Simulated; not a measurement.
## AlGa₂As₃: single-point calculation

System: AlGa₂As₃ (P6₃mc, 12 atoms in the cell).
Method: DFT, PBE, plane waves, PAW, no spin polarisation.

The structure was made by a generator, so it may or may not be a known phase.

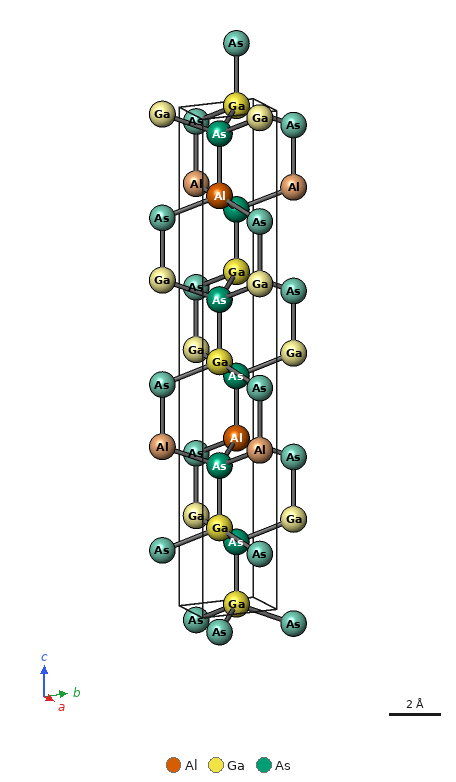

The input geometry (ball-and-stick view of the cell of the calculation, seen slightly off an axis; neighbours outside the cell are drawn fainter). Near neighbours in the crystal (not all of them lie inside the picture): Al has 4 As at 2.48 to 2.49 Å; Ga has 4 As at 2.48 to 2.50 Å; As has 4 Ga at 2.48 to 2.50 Å; As has 1 Al at 2.49 Å and 3 Ga at 2.49 Å; As has 3 Al at 2.48 Å and 1 Ga at 2.50 Å.

### The input
```yaml
crystal:
  lattice:
    - [4.0477416805, 0.0, 0.0]
    - [-2.0238708402, 3.5054471233, 0.0]
    - [0.0, 0.0, 19.9903002954]
  atoms:
    - { symbol: Al, position: [0.3333333333, 0.6666666667, 0.3328998352] }
    - { symbol: Al, position: [0.6666666667, 0.3333333333, 0.8328998352] }
    - { symbol: Ga, position: [0.3333333333, 0.6666666667, 0.6668977127] }
    - { symbol: Ga, position: [0.3333333333, 0.6666666667, 0.999987578] }
    - { symbol: Ga, position: [0.6666666667, 0.3333333333, 0.1668977127] }
    - { symbol: Ga, position: [0.6666666667, 0.3333333333, 0.499987578] }
    - { symbol: As, position: [0.3333333333, 0.6666666667, 0.1248235496] }
    - { symbol: As, position: [0.3333333333, 0.6666666667, 0.4575931073] }
    - { symbol: As, position: [0.3333333333, 0.6666666667, 0.7917982071] }
    - { symbol: As, position: [0.6666666667, 0.3333333333, 0.2917982071] }
    - { symbol: As, position: [0.6666666667, 0.3333333333, 0.6248235496] }
    - { symbol: As, position: [0.6666666667, 0.3333333333, 0.9575931073] }
basis:
  ecutwfc: "400 eV"
kpoints:
  mp_grid: { grid: [12, 12, 2] }
hamiltonian:
  xc: pbe
scf:
  occupations: { method: tetrahedron }
output:
  forces: true
  eigenvalues: true
  stress: true
```

Hardware: 1 thread of Arm Neoverse V2, 240 GiB of memory available, shared host.

Launched with:
```bash
dft run input.yaml --threads 1 --pin off --max-ram 2560MiB --backend cpu --events-out ev --progress --plain --runs-dir out
```

### The program's output
```
Warning: output.forces, output.stress, relax.cell or npt_langevin: where a Kohn–Sham band that disperses or a degenerate level is filled in part under the method tetrahedron, the forces or the stress that this run publishes need not agree with its energy (scf.occupations.method in the input reference, under Limitations); prefer a smearing scheme for the forces or the stress
Warning: basis.ecutwfc = 400 eV is below the records' recommended 420 eV, and the density's cutoff is lower with it unless basis.ecutrho_ratio is high enough to keep the records' density cutoff: compare with a run at a higher cutoff
Engine: dft, aarch64-unknown-linux-gnu
Pseudopotentials: kind: paw
Pseudopotential: Al, paw, valence charge 3, recommended cutoff 420 eV (normal), Al.paw
Pseudopotential: Ga, paw, valence charge 13, recommended cutoff 420 eV (normal), Ga.paw
Pseudopotential: As, paw, valence charge 15, recommended cutoff 420 eV (normal), As.paw
Functional definition: PBE
  parameter kappa = 0.804
  parameter beta = 0.06672455060314922
  exchange = pbe_x(kappa = kappa, mu = beta*pi^2/3)
  correlation = pbe_c(beta = beta)
Crystal: 12 atoms, lattice volume = 283.645 Å³
Basis set: ecut = 400 eV, 5225 PW (Γ), exchange–correlation on 54×54×270 points (8 copies of the dense FFT grid, shifted against one another)
Bands: 89, of which v1, the nominal top of the filled ones, is band 74 counted from 1 (73 counted from 0)
Symmetry: 12 space group operations
Space group: P63mc (ITA 186), of the structure as read, at distance tolerance 6.6e-5 Å
k-points: 38 of 288
Non-local potential: Al, projectors of the file, l = 0: 2, l = 1: 2, l = 2: 1
Non-local potential: Ga, projectors of the file, l = 0: 2, l = 1: 2, l = 2: 3, l = 3: 1
Non-local potential: As, projectors of the file, l = 0: 2, l = 1: 2, l = 2: 3, l = 3: 1
PAW form: soft (Blöchl's): semilocal exchange-correlation on the pseudo side does not see the compensation charge
PAW one-centre angular grid: Al, 110 points (default); XC on 64 Gauss nodes
PAW one-centre angular grid: Ga, 590 points (default); XC on 64 Gauss nodes
PAW one-centre angular grid: As, 590 points (default); XC on 64 Gauss nodes
Initial density: superposition of atomic densities (neutral atoms: chi_scale 0, normalization atom), corrected by the library's trained network
Initial wavefunctions: pseudopotential atomic-orbital guess
Functional: x = pbe(κ = 0.804, μ = 0.2195149727645171), c = pbe(β = 0.06672455060314922)
SCF iter   1: F=—  HF=-45348.540193 eV  |F-HF|=—  |Δ(HF+E_count)|=         —  Δρ=1.51e-3  dr2=1.66e-2  ethr=1.77e-3  ⟨swp⟩=6.1  Hψ=12403  notcnv=0  defer=18
preconditioner: auto → Resta (q_TF=auto, 2.448 Å⁻¹)  ε∞=3.5  [insulator: Δε(μ)=0.514 eV  Ē_g=13.070 eV  n_scr=80 (ndim 8)  ℏωp=20.7 eV  f_vac=0.065  ε∞_Penn≈3.5]
SCF iter   2: F=—  HF=-45348.533026 eV  |F-HF|=—  |Δ(HF+E_count)|=   7.17e-3  Δρ=8.50e-4  dr2=3.07e-3  ethr=1.12e-5  ⟨swp⟩=2.7  Hψ=5917  notcnv=0  defer=344
SCF iter   3: F=—  HF=-45348.532718 eV  |F-HF|=—  |Δ(HF+E_count)|=   3.07e-4  Δρ=3.90e-4  dr2=6.40e-4  ethr=2.08e-6  ⟨swp⟩=2.0  Hψ=4937  notcnv=0  defer=344
SCF iter   4: F=—  HF=-45348.532684 eV  |F-HF|=—  |Δ(HF+E_count)|=   3.47e-5  Δρ=1.56e-4  dr2=1.07e-4  ethr=4.33e-7  ⟨swp⟩=2.1  Hψ=4939  notcnv=0  defer=344
SCF iter   5: F=—  HF=-45348.532751 eV  |F-HF|=—  |Δ(HF+E_count)|=   6.74e-5  Δρ=4.21e-5  dr2=9.31e-6  ethr=7.24e-8  ⟨swp⟩=2.2  Hψ=4181  notcnv=0  defer=344
SCF iter   6: F=—  HF=-45348.532713 eV  |F-HF|=—  |Δ(HF+E_count)|=   3.77e-5  Δρ=1.78e-5  dr2=1.08e-6  ethr=6.29e-9  ⟨swp⟩=3.0  Hψ=6301  notcnv=0  defer=344
SCF iter   7: F=—  HF=-45348.532713 eV  |F-HF|=—  |Δ(HF+E_count)|=   2.47e-8  Δρ=6.25e-6  dr2=1.01e-7  ethr=7.30e-10  ⟨swp⟩=3.0  Hψ=6277  notcnv=0  defer=344
SCF iter   8: F=-45348.532714 eV  HF=-45348.532714 eV  |F-HF|=1.21e-9  |Δ(HF+E_count)|=   2.86e-7  Δρ=2.40e-6  dr2=1.64e-8  ethr=6.76e-11  ⟨swp⟩=6.7  Hψ=14497  notcnv=0
SCF 1 converged in 8 iterations: F = -45348.532714 eV  dr2 = 1.64e-8
  greatest PAW one-centre occupation: 0.999 electrons in one spin orbital (limit 2), on the As atom at site 10 (counted from 0), in its partial waves of l = 2
```

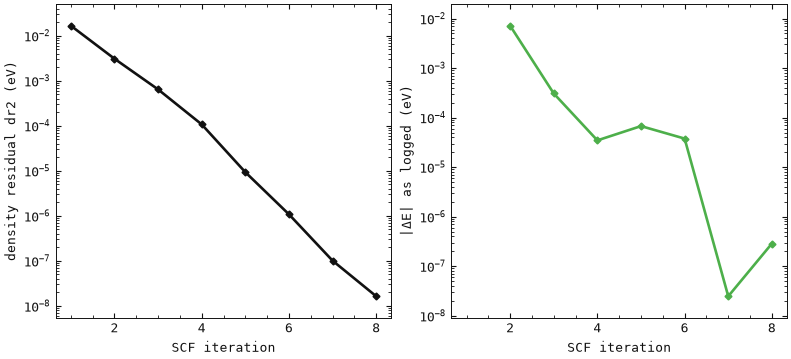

Convergence of the self-consistent field: density residual dr2 and size of the energy change against the SCF iteration. The residual falls at every step.

```
SCF converged after 8 iterations
Stability not checked: this state was not tested for a lower state beside it, because cold or Methfessel-Paxton smearing, or corrected tetrahedra, fill the levels in a way that the test cannot read (fill_not_monotonic; see scf.lower_state_search)
Free energy (F): -45348.532714 eV
Harris-Foulkes:  -45348.532714 eV  (|F-HF|=1.21e-9)
Internal energy: -45348.532714 eV  (E = F + TS)
E sigma→0 (E₀):  -45348.532714 eV
Fermi energy:    7.133303 eV
--- Per-component energies (eV) ---
  E_band       = -1869.816692
  E_kinetic    = 1124.481169
  E_local      = -21618.927227  (includes V_loc(G=0)·N_el)
  E_nonlocal   = -2303.076881
  E_hartree    = 10977.257775
  E_xc         = -828.474931
  E_vxc        = -762.050275  (∫ρ·V_xc dr)
  E_paw        = -19904.079729  (= ΣΔE_a)
  E_vpaw       = -264.756669  (= ΣTr[D̂ρ^β])
  E_aug_tail   = 0.000298  (compensation charges beyond the density's cutoff)
  E_ewald      = -12795.713186
  E_smearing   = -0.000000  (= −TS)
  E_closure    = -0.000000  (closes the sum)
  Σ components = -45348.532714   (vs F -45348.532714, Δ=0.00e0)
--- Forces (eV/Å), atoms counted from 1 ---
  atom   1  Al     0.00000000     0.00000000     0.00112917
  atom   2  Al    -0.00000000    -0.00000000     0.00112917
  atom   3  Ga     0.00000000     0.00000000     0.00062458
  atom   4  Ga     0.00000000     0.00000000     0.00001261
  atom   5  Ga    -0.00000000    -0.00000000     0.00062458
  atom   6  Ga    -0.00000000    -0.00000000     0.00001261
  atom   7  As     0.00000000     0.00000000    -0.00057865
  atom   8  As     0.00000000     0.00000000    -0.00088606
  atom   9  As     0.00000000     0.00000000    -0.00029915
  atom  10  As    -0.00000000    -0.00000000    -0.00029915
  atom  11  As    -0.00000000    -0.00000000    -0.00057865
  atom  12  As    -0.00000000    -0.00000000    -0.00088606
  max |Σ_I F_I| component: 4.99e-6 eV/Å
--- Stress (GPa, compression-positive) ---
       -0.013934       0.000000       0.000000
        0.000000      -0.013934       0.000000
        0.000000      -0.000000       0.012375
  P = ⅓ Tr σ = -0.0052 GPa (-0.052 kbar)
--- Band table (eV; the first three rows and the last of 38) ---
  k-point 0: bands = ["-27.9183", "-27.9183", "-27.9166", "-27.9166", "-27.9166", "-27.9166", "-27.9090", "-27.9090", "-27.9090", "-27.9090", "-27.8442", "-27.8442", "-27.8442", "-27.8442", "-27.8251", "-27.8251", "-27.8237", "-27.8237", "-27.8237", "-27.8237", "-27.7102", "-27.7102", "-27.6980", "-27.6980", "-27.6980", "-27.6980", "-27.6777", "-27.6777", "-27.6777", "-27.6777", "-7.6030", "-7.6029", "-7.5694", "-7.5692", "-7.5492", "-7.5492", "-7.5492", "-7.5492", "-7.5411", "-7.5411", "-7.5411", "-7.5411", "-7.4903", "-7.4903", "-7.4903", "-7.4903", "-7.4822", "-7.4822", "-7.4822", "-7.4822", "-5.1495", "-4.9519", "-4.7630", "-4.2056", "-4.0439", "-3.6090", "0.9490", "1.8693", "2.2659", "4.2846", "4.7236", "5.9934", "5.9934", "6.1427", "6.1427", "6.3214", "6.3214", "6.6924", "6.6924", "6.8893", "6.8893", "6.9499", "7.1333", "7.1333", "7.6569", "8.0022", "8.2082", "8.8409", "8.8421", "9.4590", "10.7580", "10.7580", "11.0323", "11.0323", "11.1319", "11.1664", "11.1664", "11.4286", "11.7705"]
  k-point 1: bands = ["-27.9183", "-27.9183", "-27.9166", "-27.9166", "-27.9166", "-27.9166", "-27.9090", "-27.9090", "-27.9090", "-27.9090", "-27.8442", "-27.8442", "-27.8442", "-27.8442", "-27.8251", "-27.8251", "-27.8237", "-27.8237", "-27.8237", "-27.8237", "-27.7102", "-27.7102", "-27.6980", "-27.6980", "-27.6980", "-27.6980", "-27.6777", "-27.6777", "-27.6777", "-27.6777", "-7.6029", "-7.6029", "-7.5693", "-7.5693", "-7.5492", "-7.5492", "-7.5492", "-7.5492", "-7.5411", "-7.5411", "-7.5411", "-7.5411", "-7.4903", "-7.4903", "-7.4903", "-7.4903", "-7.4822", "-7.4822", "-7.4822", "-7.4822", "-5.0831", "-5.0831", "-4.5190", "-4.5190", "-3.7604", "-3.7604", "1.2463", "1.2463", "3.1964", "3.1964", "5.8942", "5.8942", "6.0461", "6.0461", "6.0461", "6.0461", "6.4955", "6.4955", "6.4955", "6.4955", "7.0446", "7.0446", "7.0446", "7.0446", "8.0489", "8.0489", "8.4857", "8.4857", "9.1629", "9.1629", "10.8442", "10.8442", "10.8442", "10.8442", "11.0667", "11.0667", "11.4742", "11.4742", "11.4742"]
  k-point 2: bands = ["-27.9182", "-27.9182", "-27.9166", "-27.9166", "-27.9166", "-27.9166", "-27.9090", "-27.9090", "-27.9089", "-27.9089", "-27.8442", "-27.8442", "-27.8441", "-27.8441", "-27.8250", "-27.8250", "-27.8237", "-27.8237", "-27.8237", "-27.8237", "-27.7101", "-27.7101", "-27.6980", "-27.6980", "-27.6980", "-27.6980", "-27.6777", "-27.6777", "-27.6776", "-27.6776", "-7.6049", "-7.6048", "-7.5701", "-7.5697", "-7.5514", "-7.5512", "-7.5476", "-7.5476", "-7.5402", "-7.5402", "-7.5394", "-7.5394", "-7.4910", "-7.4910", "-7.4902", "-7.4902", "-7.4832", "-7.4831", "-7.4820", "-7.4820", "-5.0838", "-4.8864", "-4.7029", "-4.1476", "-3.9920", "-3.5609", "0.9848", "1.8689", "2.2771", "4.1586", "4.5921", "5.3845", "5.6126", "5.7222", "5.8636", "6.0262", "6.1885", "6.1914", "6.3205", "6.4561", "6.5943", "6.7770", "6.8921", "7.0474", "8.4359", "8.6053", "8.7920", "9.2650", "9.3391", "9.8695", "10.6442", "10.6921", "10.8835", "10.9170", "11.2305", "11.2868", "11.3735", "11.6220", "11.6984"]
  k-point 37: bands = ["-27.9176", "-27.9176", "-27.9166", "-27.9166", "-27.9163", "-27.9163", "-27.9087", "-27.9087", "-27.9087", "-27.9087", "-27.8436", "-27.8436", "-27.8434", "-27.8434", "-27.8243", "-27.8243", "-27.8239", "-27.8239", "-27.8238", "-27.8238", "-27.7094", "-27.7094", "-27.6983", "-27.6983", "-27.6981", "-27.6981", "-27.6771", "-27.6771", "-27.6769", "-27.6769", "-7.6351", "-7.6351", "-7.6076", "-7.6076", "-7.5478", "-7.5478", "-7.5340", "-7.5340", "-7.5214", "-7.5214", "-7.5211", "-7.5211", "-7.4920", "-7.4920", "-7.4916", "-7.4916", "-7.4878", "-7.4878", "-7.4842", "-7.4842", "-3.2234", "-3.2234", "-3.1046", "-3.1046", "-3.0637", "-3.0637", "0.7832", "0.7832", "0.9976", "0.9976", "1.8457", "1.8457", "3.0317", "3.0317", "3.5977", "3.5977", "4.3918", "4.3918", "4.6081", "4.6081", "4.6445", "4.6445", "5.5938", "5.5938", "9.2954", "9.2954", "9.7378", "9.7378", "10.9749", "10.9749", "11.2912", "11.2912", "11.8192", "11.8192", "13.1997", "13.1998", "13.2525", "13.2525", "13.3945"]
```

### Results in brief

| quantity | value |
| --- | --- |
| outcome | converged |
| space group (tolerance 0.01 Å) | P6₃mc (186) |
| electrons treated | 148 |
| free energy | −45348.5327 eV |
| Fermi energy | 7.133 eV |
| gap on the k-point mesh | 0.52 eV |
| pressure | −0.01 GPa |
| largest force (length of the vector) | 0.001 eV/Å |
| wall time | 87 s |
| peak memory | 0.86 GiB |

### Notes

Settings chosen away from the usual ones: scf.occupations.width removed; scf.occupations.method set to tetrahedron (from gaussian); basis.ecutwfc set to 400 eV (from 420). These settings are looser than, or depart from, a standard set-up, so the numbers are not reference values for this system. Warnings of the run: the cutoff is below the recommended one.
